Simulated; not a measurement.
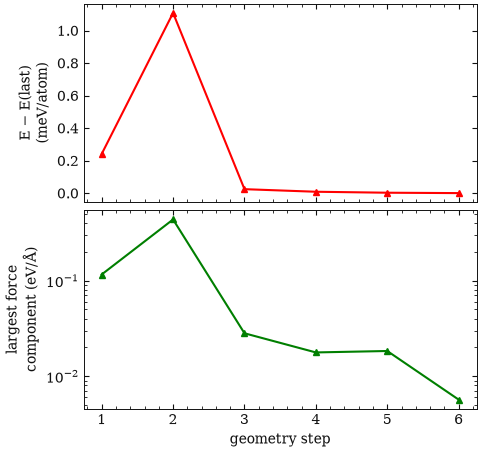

History of a geometry optimisation. The volume is held, while cell shape and atoms may move. A closing SCF on a freshly chosen basis isn't drawn.

```
crystal:
  lattice:
    - [4.0297505454, 0.0, 0.0]
    - [-2.0148752727, 3.4898663433, 0.0]
    - [0.0, 0.0, 6.1479675177]
  atoms:
    - { symbol: H, position: [0.0, 0.0, 0.8483914501] }
    - { symbol: "N", position: [0.6666666667, 0.3333333333, 0.6502469678] }
    - { symbol: "N", position: [0.3333333333, 0.6666666667, 0.35418412] }
    - { symbol: "N", position: [0.0, 0.0, 0.0171306111] }
    - { symbol: Th, position: [0.6666666667, 0.3333333333, 0.2499303025] }
    - { symbol: Th, position: [0.3333333333, 0.6666666667, 0.7301265485] }
basis:
  ecutwfc: 420
  ecutrho_ratio: 4
kpoints:
  mp_grid: { grid: [6, 6, 4] }
hamiltonian:
  xc: pbe
scf:
  occupations: { method: gaussian, width: 0.05 }
output:
  forces: true
  stress: true
  eigenvalues: true
relax:
  f_tol: 0.01
  max_steps: 40
  cell: { stress_tol: 0.1, fix: [volume] }
```

Command:
```bash
dft run input.yaml --threads 4 --pin off --max-ram 8192MiB --backend cpu --events-out ev --progress --plain --runs-dir out
```

Q: How did it end, and what did it gain?

A: The optimisation met its thresholds at geometry 6, counting the start as the first. The energy fell by about 0.24 meV/atom from the first step to the last. Step 2 went uphill and was rejected by the line search. The largest force component goes from about 0.12 eV/Å at the start to 6 × 10⁻³ eV/Å at the end, with a peak of 0.44 eV/Å at step 2.

The PBE fixed-volume relaxation behind this (6 atoms in its input) needed 6.9 s of wall time on 4 threads of Intel Xeon 6975P-C (Granite Rapids). The host was shared, and the program was a development build.
